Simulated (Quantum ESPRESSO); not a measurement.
# LiH: 7 runs along one coordinate

System: LiH (Fm-3m, 2 atoms in the cell).
Method: Kohn-Sham DFT of a periodic cell, PBE, SSSP 1.3 efficiency PBE, no spin polarisation (Quantum ESPRESSO 7.5).

The 7 runs differ only in the geometry, by an even scaling of the cell at fixed fractional positions. The structure derives from an entry of the Crystallography Open Database.

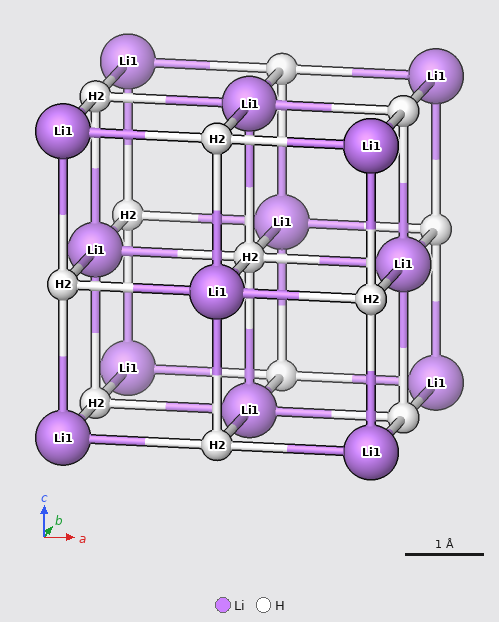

Figure 1. The structure of run 4 (ball-and-stick view of the cell 4 times as large as that of the calculation, set on its symmetry axes, seen slightly off an axis; atoms are numbered from 1 in the order of the input).

**Input file of run 4**
```
&CONTROL
  calculation = 'scf'
  prefix = 'pwscf'
  outdir = './tmp'
  pseudo_dir = './pseudo'
  tprnfor = .true.
  tstress = .true.
  disk_io = 'low'
/
&SYSTEM
  ibrav = 0
  nat = 2
  ntyp = 2
  ecutwfc = 60
  ecutrho = 480
  nbnd = 7
  occupations = 'smearing'
  smearing = 'fd'
  degauss = 0.00367493
/
&ELECTRONS
  conv_thr = 4d-10
  electron_maxstep = 120
  mixing_beta = 0.5
/
ATOMIC_SPECIES
Li     6.9400 li_pbe_v1.4.uspp.F.UPF
H      1.0080 H.pbe-rrkjus_psl.1.0.0.UPF
CELL_PARAMETERS angstrom
   0.0000000000    2.0367500000    2.0367500000
   2.0367500000    0.0000000000    2.0367500000
   2.0367500000    2.0367500000    0.0000000000
ATOMIC_POSITIONS crystal
Li     0.0000000000    0.0000000000    0.0000000000
H      0.5000000000    0.5000000000    0.5000000000
K_POINTS automatic
11 11 11 0 0 0
```

**File pp_density.in of run 4**
```
&INPUTPP
  prefix = 'pwscf'
  outdir = './tmp'
  filplot = 'density.dat'
  plot_num = 0
/
&PLOT
  nfile = 1
  filepp(1) = 'density.dat'
  iflag = 3
  output_format = 6
  fileout = 'density.cube'
/
```

**File pp_potential.in of run 4**
```
&INPUTPP
  prefix = 'pwscf'
  outdir = './tmp'
  filplot = 'potential.dat'
  plot_num = 11
/
&PLOT
  nfile = 1
  filepp(1) = 'potential.dat'
  iflag = 3
  output_format = 6
  fileout = 'potential.cube'
/
```

Command:
```bash
OMP_NUM_THREADS=1 pw.x -in pw.in > pw.out
OMP_NUM_THREADS=1 pp.x -in pp_density.in > pp_density.out
OMP_NUM_THREADS=1 pp.x -in pp_potential.in > pp_potential.out
```

Lattice vectors (Å) and fractional positions of run 4:
```
   0.000000    2.036750    2.036750
   2.036750    0.000000    2.036750
   2.036750    2.036750    0.000000
Li  0.000000  0.000000  0.000000
H   0.500000  0.500000  0.500000
```

Run 2 has the same physical settings and fractional positions; its lattice vectors (Å) are:
```
   0.000000    2.009223    2.009223
   2.009223    0.000000    2.009223
   2.009223    2.009223    0.000000
```

**Results, with one run withheld**

```tsv
run	volume per atom (Å³)	free energy per atom, from the lowest run given (meV)	pressure (GPa)	gap on the mesh (eV)
1	7.942	0.00	0.46	3.17
2	8.111	?	?	?
3	8.280	0.62	−1.01	3.19
4	8.449	2.02	−1.65	3.20
5	8.618	4.07	−2.24	3.21
6	8.787	6.72	−2.78	3.22
7	8.956	9.90	−3.26	3.23
```

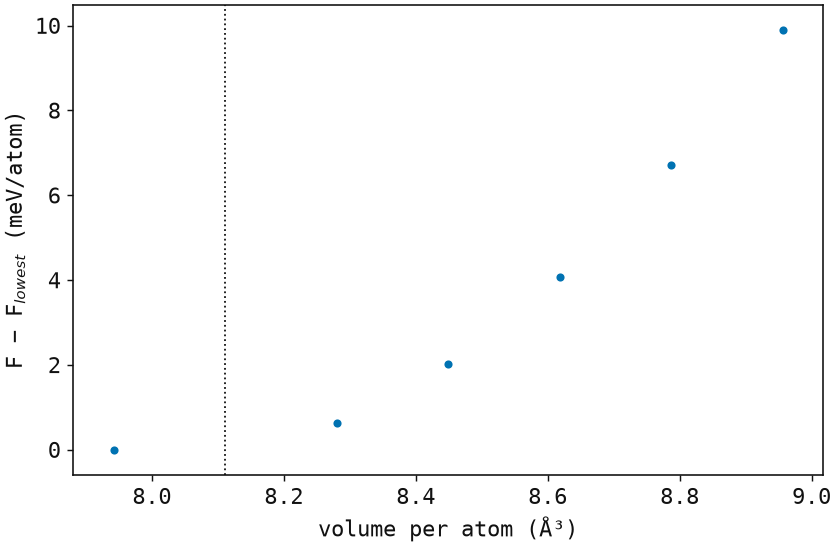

Figure 2. Free energy per atom of the runs given; the dotted line marks run 2.

Estimate the energy of run 2 from the others.

A cubic polynomial in V^(−2/3) (the Birch–Murnaghan form), fitted to the 6 runs given, misses them by under 0.01 meV per atom. With x = V^(−2/3) − 0.24020 Å⁻², it reads F = 2.5131 − 599.27 x + 34239 x² − 49506 x³ (meV per atom). At run 2 it gives −0.08 meV per atom, and the run itself gives −0.08. The slope of the fit gives a pressure −dF/dV of −0.30 GPa there, and the run prints −0.31 GPa. The fit has its minimum at 8.042 Å³ per atom, where V d²F/dV² gives 36.2 GPa: the bulk modulus at this level, since symmetry fixes the shape and the positions. The gap on the mesh goes, without turning, from 3.17 eV in run 1 to 3.23 eV in run 7; run 2 has 3.18 eV. These are gaps of this functional on this mesh, which can miss the band edges; they aren't the measured gap.

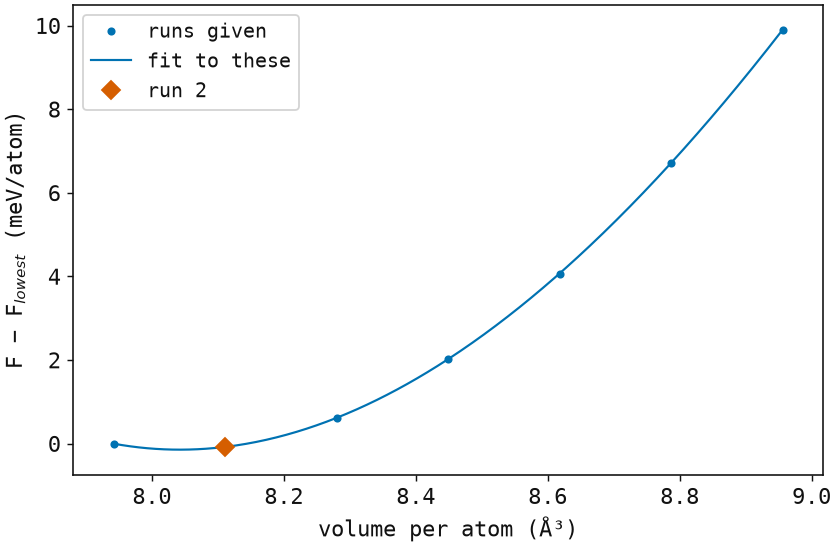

Figure 3. The fit and the withheld run.

**Some lines of the output (run 2)**
```
[...]
     unit-cell volume          =     109.4740 (a.u.)^3
     number of k points=    56  Fermi-Dirac smearing, width (Ry)=  0.0037
     total energy              =     -15.70431885 Ry
     total energy              =     -15.69722587 Ry
     total energy              =     -15.69966738 Ry
     total energy              =     -15.69987116 Ry
     total energy              =     -15.69987530 Ry
     total energy              =     -15.69987537 Ry
     the Fermi energy is     1.8660 ev
!    total energy              =     -15.69987537 Ry
     The total energy is F=E-TS. E is the sum of the following terms:
     Computing stress (Cartesian axis) and pressure
          total   stress  (Ry/bohr**3)                   (kbar)     P=       -3.11
```

Run times: 7 timed runs behind this (PBE single point; inputs of 2 atoms) needed 4.4 to 6.6 s of wall time each (median 4.5 s), on one thread of Intel Xeon 6975P-C (Granite Rapids). The hosts were shared, so the times are rough.
